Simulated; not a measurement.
# Which axis? Three views of LaSnRh

LaSnRh, hexagonal, space group P6̄2m (No. 189), with a = 7.365 Å and c = 4.158 Å. The picture shows the structure after relaxing cell and atoms with LDA.

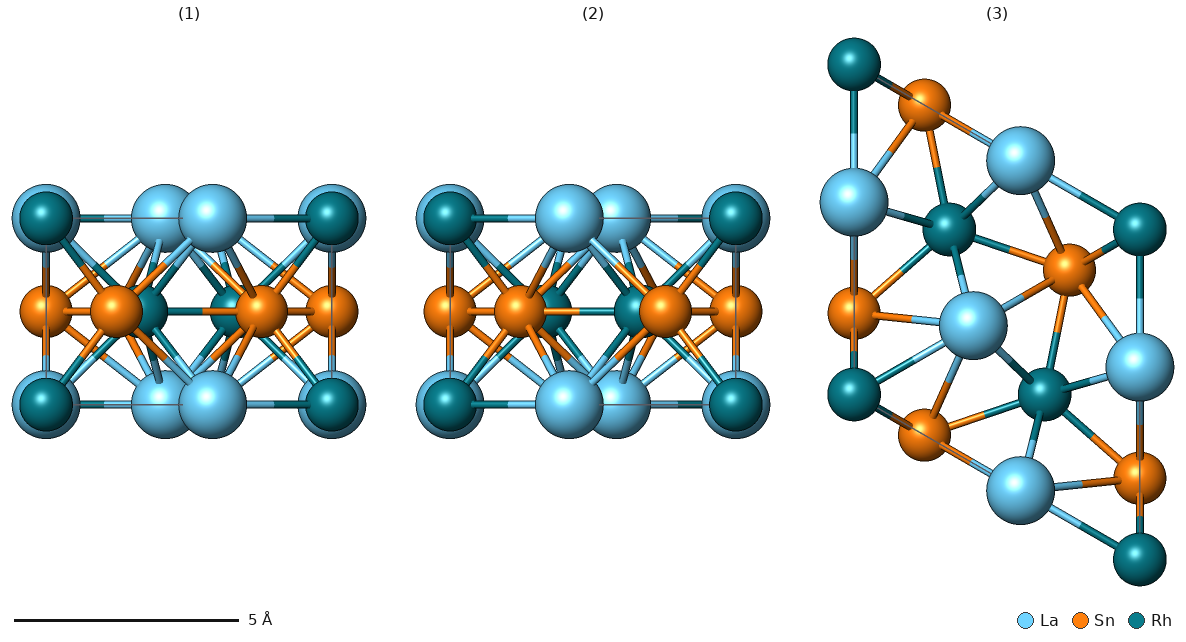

## Exercises

1. Which panel looks down c?

## Answers

1. Panel (3). Down c the outline of a hexagonal cell is a rhombus with angles of 60° and 120°, 7.36 Å on a side. The other two show rectangles of 6.38 by 4.16 Å, since a and b make an angle of 120° and so one of them is seen foreshortened.

Atoms that lie behind one another merge in such a view: the 25 balls drawn show at 14 places down a, 14 places down b and 16 places down c.

Measured cost: 44 s on 4 threads of Arm Neoverse V2, shared host (cell relaxation, LDA, LaSnRh, 9 atoms, k-mesh 3×3×6, cutoff 420 eV).
